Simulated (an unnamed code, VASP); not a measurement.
## Cross-check of SiC (Moissanite 3C) between VASP and the unnamed code

One calculation is typed for both programs; each brings its own data sets and cutoff. How far apart do they land? The cell comes out of the VASP series on this material, whose earlier steps may have relaxed, scaled or displaced it; both programs get it as it stands.

Method: plane waves, with VASP 6.6.1 beside it; relaxation of cell and atoms at r2SCAN, in the unnamed code.

## 1. The starting structure

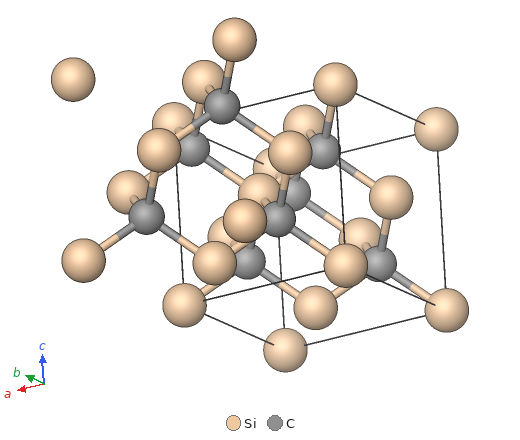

The starting structure, seen from a free direction (silicon light orange, carbon grey). 1×2×1 cells are drawn. This picture shows the conventional cell, with its axes. Bonds to atoms that aren't drawn are left out. Some periodic images of atoms are drawn too.

## 2. The unnamed code: relaxation of cell and atoms, r2SCAN

The unnamed code runs on its default PAW (the set named soft_2) files.

The relaxed volume is the usual yardstick between codes: its relative difference is about their pressure difference at one cell divided by the bulk modulus.

Contents of input.yaml:

```yaml
crystal:
  lattice:
    - [0.0, 2.17765585, 2.17765585]
    - [2.17765585, 0.0, 2.17765585]
    - [2.17765585, 2.17765585, 0.0]
  atoms:
    - { symbol: Si, position: [0.0, 0.0, 0.0] }
    - { symbol: C, position: [0.75, 0.75, 0.75] }
hamiltonian:
  xc: r2scan
  pseudopotentials: { kind: paw }
kpoints:
  mp_grid: { grid: [8, 8, 8] }
scf:
  occupations: { method: gaussian, width: 0.03 }
relax:
  f_tol: 0.01
  max_steps: 60
  cell: { stress_tol: 0.05 }
output:
  forces: true
  stress: true
```

On the command line:

```bash
$ dft run input.yaml --threads 4 --pin off --max-ram 9216MiB --backend cpu --events-out ev --progress --plain --runs-dir out
```

Numbers of over 12 decimals in the logs are rounded to 6 here.

The program printed:

```text
Engine: dft, aarch64-unknown-linux-gnu
Pseudopotentials: kind: paw
Pseudopotential: Si, paw, valence charge 4, recommended cutoff 500 eV (meta_gga), Si.paw
Pseudopotential: C, paw, valence charge 4, recommended cutoff 500 eV (meta_gga), C.paw
Functional definition: r2SCAN
  parameter k0 = 0.174
  parameter k1 = 0.065
  parameter a1 = 4.9479
  exchange = r2scan_x(k0 = k0, k1 = k1, a1 = a1)
  correlation = r2scan_c
Crystal: 2 atoms, lattice volume = 20.654 Å³
Basis set: ecut = 500 eV, 531 PW (Γ), exchange–correlation on 96×96×96 points (64 copies of the dense FFT grid, shifted against one another)
Bands: 8, of which v1, the nominal top of the filled ones, is band 4 counted from 1 (3 counted from 0)
Symmetry: 24 space group operations
Space group: F-43m (ITA 216), of the structure as read, at distance tolerance 2.7e-5 Å
k-points: 29 of 512 (time reversal used)
Non-local potential: Si, projectors of the file, l = 0: 2, l = 1: 2, l = 2: 2
Non-local potential: C, projectors of the file, l = 0: 2, l = 1: 2, l = 2: 1
PAW form: soft (Blöchl's): semilocal exchange-correlation on the pseudo side does not see the compensation charge
PAW frozen core: Si, regenerated for the run's functional (the file was generated under x = pbe(κ = 0.804, μ = 0.219515), c = pbe(β = 0.066725))
PAW frozen core: C, regenerated for the run's functional (the file was generated under x = pbe(κ = 0.804, μ = 0.219515), c = pbe(β = 0.066725))
PAW one-centre angular grid: Si, 302 points (default); XC on 160 Gauss nodes
PAW one-centre angular grid: C, 302 points (default); XC on 239 of its mesh's 2573 points in the sphere
Initial density: superposition of atomic densities (neutral atoms: chi_scale 0, normalization atom), corrected by the library's trained network
Initial wavefunctions: pseudopotential atomic-orbital guess
Functional: x = r2scan, c = r2scan; τ floored in thin density (d = 2e-4 eV/Å³)
SCF iter   1: F=—  HF=-891.288562 eV  |F-HF|=—  |Δ(HF+E_count)|=         —  Δρ=5.88e-3  dr2=4.86e-3  dr2_τ=1.95e-1  ethr=1.77e-3  ⟨swp⟩=6.1  Hψ=1981  notcnv=0
preconditioner: auto → none  [insulator: Δε(μ)=1.659 eV  Ē_g=15.018 eV  σ=0.030 eV  W_gap=1.00  n_scr=0 (ndim 8)  ℏωp=23.1 eV  f_vac=0.000  D(μ)=0.00/eV (n_scr^D=0)  ε∞_Penn≈3.4]
SCF iter   2: F=—  HF=-891.333008 eV  |F-HF|=—  |Δ(HF+E_count)|=   4.44e-2  Δρ=4.00e-3  dr2=1.78e-3  dr2_τ=3.53e-5  ethr=6.07e-5  ⟨swp⟩=2.2  Hψ=702  notcnv=0
SCF iter   3: F=—  HF=-891.332971 eV  |F-HF|=—  |Δ(HF+E_count)|=   3.70e-5  Δρ=1.01e-3  dr2=1.68e-4  dr2_τ=5.60e-6  ethr=2.22e-5  ⟨swp⟩=2.7  Hψ=454  notcnv=0
SCF iter   4: F=—  HF=-891.332998 eV  |F-HF|=—  |Δ(HF+E_count)|=   2.76e-5  Δρ=9.43e-5  dr2=1.32e-6  dr2_τ=3.25e-7  ethr=2.10e-6  ⟨swp⟩=2.4  Hψ=338  notcnv=0
SCF iter   5: F=—  HF=-891.332998 eV  |F-HF|=—  |Δ(HF+E_count)|=   1.31e-7  Δρ=5.73e-5  dr2=6.06e-7  dr2_τ=2.36e-8  ethr=1.65e-8  ⟨swp⟩=2.0  Hψ=345  notcnv=0
SCF iter   6: F=—  HF=-891.332998 eV  |F-HF|=—  |Δ(HF+E_count)|=   3.85e-8  Δρ=2.61e-5  dr2=1.22e-7  dr2_τ=8.14e-10  ethr=7.57e-9  ⟨swp⟩=2.0  Hψ=321  notcnv=0
SCF iter   7: F=-891.332998 eV  HF=-891.332998 eV  |F-HF|=1.10e-9  |Δ(HF+E_count)|=   2.00e-9  Δρ=5.27e-6  dr2=4.99e-9  dr2_τ=3.62e-11  ethr=1.25e-9  ⟨swp⟩=4.0  Hψ=696  notcnv=0
SCF 1 converged in 7 iterations: F = -891.332998 eV  dr2 = 4.99e-9
  greatest PAW one-centre occupation: 0.659 electrons in one spin orbital (limit 2), on the C atom at site 1 (counted from 0), in its partial waves of l = 0
relax step   1: F+E_penalty+E_count = -891.33299814 eV  Δ(F+E_penalty+E_count) = +0.000e0 eV  max|allowed force component| = 4.626e-16 eV/Å  Δτ_max = 0.0000 Å  P = +0.165 GPa  Ω = 20.654 Å³  (7 SCF iters, dr2 threshold 1.00e-7 eV, accepted)
[...]
relax step   2: F+E_penalty+E_count = -891.33300313 eV  Δ(F+E_penalty+E_count) = -4.987e-6 eV  max|allowed force component| = 8.327e-17 eV/Å  Δτ_max = 0.0000 Å  P = +0.074 GPa  Ω = 20.662 Å³  energy of the carried Pulay correction = -1.059e-6 eV  (2 SCF iters, dr2 threshold 6.78e-8 eV, accepted)
[...]
relax step   3: F+E_penalty+E_count = -891.33300388 eV  Δ(F+E_penalty+E_count) = -7.582e-7 eV  max|allowed force component| = 1.758e-16 eV/Å  Δτ_max = 0.0000 Å  P = +0.003 GPa  Ω = 20.668 Å³  energy of the carried Pulay correction = -1.924e-6 eV  (3 SCF iters, dr2 threshold 1.37e-8 eV, accepted)
[...]
relax step   4: F+E_penalty+E_count = -891.33300649 eV  Δ(F+E_penalty+E_count) = -2.608e-6 eV  max|allowed force component| = 1.388e-16 eV/Å  Δτ_max = 0.0000 Å  P = +0.003 GPa  Ω = 20.668 Å³  stress off target by 2.80e-3 GPa  SCF on the basis re-selected at this cell (its energy is not comparable with the rows above)  (4 SCF iters)
basis re-selected at this cell: Δ(F+E_penalty+E_count) = -2.608e-6 eV, ΔP = -0.000 GPa vs the last step (what re-selecting the basis moved, of the pressure what is left beyond the Pulay correction that the steps carried, after the strain that the cell walked since its last selection, with what the two solves' SCF thresholds leave and, on support functions, any second-order correction that the steps lacked; it is no m [...]
SCF converged after 4 iterations
Free energy (F): -891.333006 eV
Harris-Foulkes:  -891.333006 eV  (|F-HF|=4.77e-12)
Internal energy: -891.333006 eV  (E = F + TS)
E sigma→0 (E₀):  -891.333006 eV
Fermi energy:    10.232752 eV
--- Per-component energies (eV) ---
  E_band       = 25.564547
  E_kinetic    = 136.043782
  E_local      = -103.564928  (includes V_loc(G=0)·N_el)
  E_nonlocal   = 50.369214
  E_hartree    = 32.464872
  E_xc         = -101.358382
  E_vxc        = -118.637504  (∫ρ·V_xc dr)
  E_paw        = -620.294261  (= ΣΔE_a)
  E_vpaw       = -9.144349  (= ΣTr[D̂ρ^β])
  E_aug_tail   = 0.000008  (compensation charges beyond the density's cutoff)
  E_vtau       = 5.568576  (kinetic-family band-sum trace: ∫τ·v_τ [+ j·A + Jᵃ·Aᵃ] dr)
  E_ewald      = -284.892105
  E_core_change = -0.101207  (= ΣΔE_core)
  E_smearing   = -0.000000  (= −TS)
  E_closure    = 0.000000  (closes the sum)
  Σ components = -891.333006   (vs F -891.333006, Δ=0.00e0)
--- Forces (eV/Å), atoms counted from 1 ---
  atom   1  Si    -0.00000000     0.00000000     0.00000000
  atom   2  C      0.00000000    -0.00000000    -0.00000000
  max |Σ_I F_I| component: 3.70e-17 eV/Å
--- Stress (GPa, compression-positive) ---
        0.002801      -0.000000      -0.000000
       -0.000000       0.002801      -0.000000
       -0.000000       0.000000       0.002801
  P = ⅓ Tr σ = 0.0028 GPa (0.028 kbar)
--- Relaxed structure (3 steps of the walk, 3 accepted, 1 SCFs on fresh bases) ---
  F+E_penalty+E_count = -891.33300649 eV   max|allowed force component| = 1.388e-16 eV/Å   (the final SCF, on the basis selected at the relaxed cell)
  cell:  # Å, volume = 20.6684 Å³
    - [0, 2.178171, 2.178171]
    - [2.178171, 0, 2.178171]
    - [2.178171, 2.178171, 0]
  atoms:
    - { symbol: Si, position: [0, 0, 0] }
    - { symbol: C, position: [0.750000, 0.750000, 0.750000] }
```

It took 1.8 s on 4 threads of Arm Neoverse V1, shared host; peak memory 0.34 GiB.

## 3. VASP: relaxation of cell and atoms, r2SCAN

The same cell, functional, mesh and smearing now go to VASP, with its own data sets and cutoff.

Lines of VASP's logs that name or quote its potential files are left out.

Contents of INCAR:

```
SYSTEM = SiC
PREC = Accurate
ENCUT = 520
EDIFF = 1E-06
NELM = 100
ISMEAR = 0
SIGMA = 0.03
LREAL = .FALSE.
ALGO = Normal
METAGGA = R2SCAN
LASPH = .TRUE.
NBANDS = 10
LORBIT = 11
LWAVE = .FALSE.
LCHARG = .FALSE.
KPAR = 4
IBRION = 2
NSW = 50
ISIF = 3
EDIFFG = -0.006
```

Contents of POSCAR:

```
SiC
1.0
    0.0000000000      2.1776558500      2.1776558500
    2.1776558500      0.0000000000      2.1776558500
    2.1776558500      2.1776558500      0.0000000000
Si C
1 1
Direct
    0.0000000000      0.0000000000      0.0000000000
    0.7500000000      0.7500000000      0.7500000000
```

Contents of KPOINTS:

```
Automatic mesh
0
Gamma
8 8 8
0 0 0
```

PAW data sets: Si and C (PBE family, release 64).

On the command line:

```bash
$ mpirun -np 4 vasp_std
```

The program printed:

```text
[banner, memory and clock lines left out]
running    4 mpi-ranks, on    1 nodes
 distrk:  each k-point on    1 cores,    4 groups
 distr:  one band on    1 cores,    1 groups

 POSCAR found type information on POSCAR SiC
 POSCAR found :  2 types and       2 ions
|                                                                             |
|               ----> ADVICE to this user running VASP <----                  |
|                                                                             |
|     You enforced a specific xc type in the INCAR file but a different       |
|     [... a line on the potential file left out ...]
|     I HOPE YOU KNOW WHAT YOU ARE DOING!                                     |
|                                                                             |

 LDA part: xc-table for (None), standard interpolation
 POSCAR, INCAR and KPOINTS ok, starting setup
 FFT: planning ... GRIDC
 FFT: planning ... GRID_SOFT
 FFT: planning ... GRID
 WAVECAR not read
 entering main loop
       N       E                     dE             d eps       ncg     rms          rms(c)
DAV:   1    -0.162521454673E+01   -0.16252E+01   -0.41279E+03   604   0.696E+02
DAV:   2    -0.217603742605E+02   -0.20135E+02   -0.19151E+02   788   0.115E+02
DAV:   3    -0.223256792586E+02   -0.56530E+00   -0.56423E+00   674   0.166E+01
DAV:   4    -0.223279627357E+02   -0.22835E-02   -0.22833E-02   676   0.133E+00
DAV:   5    -0.223279732863E+02   -0.10551E-04   -0.10551E-04   650   0.829E-02    0.921E+00
DAV:   6    -0.192872815998E+02    0.30407E+01   -0.52090E+00   640   0.117E+01    0.510E+00
DAV:   7    -0.193154214129E+02   -0.28140E-01   -0.50982E-01   758   0.446E+00    0.248E+00
DAV:   8    -0.193256604351E+02   -0.10239E-01   -0.20556E-02   610   0.121E+00    0.183E-01
DAV:   9    -0.193259830364E+02   -0.32260E-03   -0.32347E-04   782   0.181E-01    0.136E-01
DAV:  10    -0.193260685099E+02   -0.85473E-04   -0.73499E-05   608   0.860E-02    0.124E-02
DAV:  11    -0.193260676985E+02    0.81142E-06   -0.75862E-07   638   0.688E-03
   1 F= -.19326068E+02 E0= -.19326068E+02  d E =-.193261E+02
 curvature:   0.00 expect dE= 0.000E+00 dE for cont linesearch  0.000E+00
 trial: gam= 0.00000 g(F)=  0.385E-45 g(S)=  0.487E-06 ort = 0.000E+00 (trialstep = 0.100E+01)
 search vector abs. value=  0.487E-06
 reached required accuracy - stopping structural energy minimisation
```

Hardware: 4 MPI ranks of AMD EPYC 7R43 (Zen 3), shared host.

Parts of OUTCAR (step 3):

```text
ion  position               nearest neighbor table
   1  0.000  0.000  0.000-   2 1.89   2 1.89   2 1.89   2 1.89
   2  0.750  0.750  0.750-   1 1.89   1 1.89   1 1.89   1 1.89

  LATTYP: Found a face centered cubic cell.
 ALAT       =     4.3553117000

 Subroutine GETGRP returns: Found 24 space group operations
 (whereof 24 operations were pure point group operations)

The static configuration has the point symmetry T_d .

 Found     29 irreducible k-points:

   k-points           NKPTS =     29   k-points in BZ     NKDIM =     29   number of bands    NBANDS=     10

   dimension x,y,z NGX =    24 NGY =   24 NGZ =   24
   dimension x,y,z NGXF=    48 NGYF=   48 NGZF=   48

   ENCUT  =  520.0 eV  38.22 Ry    6.18 a.u.   5.73  5.73  5.73*2*pi/ulx,y,z

   NELECT =       8.0000    total number of electrons

 k-points in reciprocal lattice and weights: Automatic mesh
   0.00000000  0.00000000  0.00000000       0.002
   0.12500000  0.00000000  0.00000000       0.016
   0.25000000  0.00000000  0.00000000       0.016
   0.37500000  0.00000000  0.00000000       0.016
   0.50000000  0.00000000  0.00000000       0.008
   0.12500000  0.12500000  0.00000000       0.012
   0.25000000  0.12500000  0.00000000       0.047
   0.37500000  0.12500000  0.00000000       0.047
   0.50000000  0.12500000  0.00000000       0.047
[...]
-0.37500000  0.50000000  0.12500000       0.023
  -0.25000000  0.50000000  0.25000000       0.012

 average (electrostatic) potential at core
       1 -83.3025       2 -46.6608

 E-fermi :   8.2411

 k-point     1 :       0.0000    0.0000    0.0000
  band No.  band energies     occupation
      1      -8.1908      2.00000
      2       8.0038      2.00000
      3       8.0038      2.00000
      4       8.0038      2.00000
      5      14.8607      0.00000
      6      15.8657      0.00000
      7      15.8657      0.00000
      8      15.8657      0.00000
      9      23.2231      0.00000
    ...

 k-point     2 :       0.1250    0.0000    0.0000
  band No.  band energies     occupation
      1      -7.8748      2.00000
      2       6.4592      2.00000
      3       7.7934      2.00000
      4       7.7934      2.00000
      5      15.0782      0.00000
      6      16.2400      0.00000
      7      16.2400      0.00000
      8      16.5040      0.00000
      9      22.0091      0.00000
    ...

 k-point     3 :       0.2500    0.0000    0.0000
  band No.  band energies     occupation
      1      -6.9533      2.00000
      2       3.5307      2.00000
      3       7.3678      2.00000
      4       7.3678      2.00000
      5      14.5796      0.00000
      6      16.4981      0.00000
      7      16.4981      0.00000
      8      18.1904      0.00000
      9      21.8742      0.00000
    ...

  Total       -0.0025930     -0.0025930     -0.0025930      0.0000000      0.0000000      0.0000000
  in kB       -0.2011441     -0.2011441     -0.2011441      0.0000000      0.0000000      0.0000000
  external PRESSURE =      -0.2011441 kB  Pullay stress =       0.0000000 kB

  energy-cutoff  :      520.00
  volume of cell :       20.65
      direct lattice vectors                 reciprocal lattice vectors
     0.000000000  2.177655850  2.177655850    -0.229604692  0.229604692  0.229604692
     2.177655850  0.000000000  2.177655850     0.229604692 -0.229604692  0.229604692
     2.177655850  2.177655850  0.000000000     0.229604692  0.229604692 -0.229604692

 POSITION                                       TOTAL-FORCE (eV/Angst)
 -----------------------------------------------------------------------------------
      0.00000      0.00000      0.00000        -0.000000     -0.000000     -0.000000
      3.26648      3.26648      3.26648         0.000000      0.000000      0.000000
 -----------------------------------------------------------------------------------
    total drift:                                0.000001      0.000001      0.000001

  FREE ENERGIE OF THE ION-ELECTRON SYSTEM (eV)
  ---------------------------------------------------
  free  energy   TOTEN  =       -19.3260676985 eV

  energy  without entropy=      -19.3260676985  energy(sigma->0) =      -19.32606770

 reached required accuracy - stopping structural energy minimisation

 total charge
# of ion       s       p       d       tot
------------------------------------------
    1        0.702   0.982   0.000   1.684
    2        0.850   1.716   0.000   2.566
--------------------------------------------------
tot          1.552   2.697   0.000   4.250

[... 3 further parts left out ...]
```

CONTCAR:

```
SiC
   1.00000000000000
     0.0000000000000000    2.1776558499999998    2.1776558499999998
     2.1776558499999998    0.0000000000000000    2.1776558499999998
     2.1776558499999998    2.1776558499999998    0.0000000000000000
  Si              C
     1     1
Direct
     0.0000000000000000    0.0000000000000000    0.0000000000000000
     0.7500000000000000    0.7500000000000000    0.7500000000000000
```

## 4. Differences

Known differences besides the PAW data sets themselves: VASP keeps PBE cores, the unnamed code makes them for the functional; both relaxations stop at a tolerance, which leaves soft axes loose, and VASP keeps its plane-wave basis; the cutoff is 500 eV in the unnamed code and 520 eV in VASP; the unnamed code adds a Pulay correction to the stress that steers its cell, VASP none. Total energies have different zeros and are not compared.

Compared:

```csv
quantity,unnamed code,VASP,difference
volume (Å³),20.67,20.65,+0.07 %
"edge a after relaxation, in the typed setting (Å)",3.080,3.080,+0.02 %
```

The walks stopped with 0.00 GPa left in the unnamed code and -0.02 GPa in VASP; each walk ends within a tolerance, so the volume difference is uncertain by about these residues over the bulk modulus, most in soft cells.

## 5. Results

| Item | Value |
| --- | --- |
| difference in volume (relaxation of cell and atoms, r2SCAN) | 0.071 % |

In words: The difference in volume is 0.071 % (relaxation of cell and atoms, r2SCAN), within the 1.2 % picked in this series as the mark of a large difference, as far as the stopping tolerances let one tell. Differences of this kind measure data sets and numerical settings, not the functional's error against experiment.

[Lines on the potential files, build, host, timing and source positions are cut from VASP's logs without a mark.]

[Logs are printed without paths, hosts, clocks, repeated set-up lines and the standing remarks that a program may print on its own settings, such as how far it seeks lower states.]

[Hosts, paths, dates, database ids (printed as entryN), source tags and the programs' standing remarks are cut or masked in the printed files.]
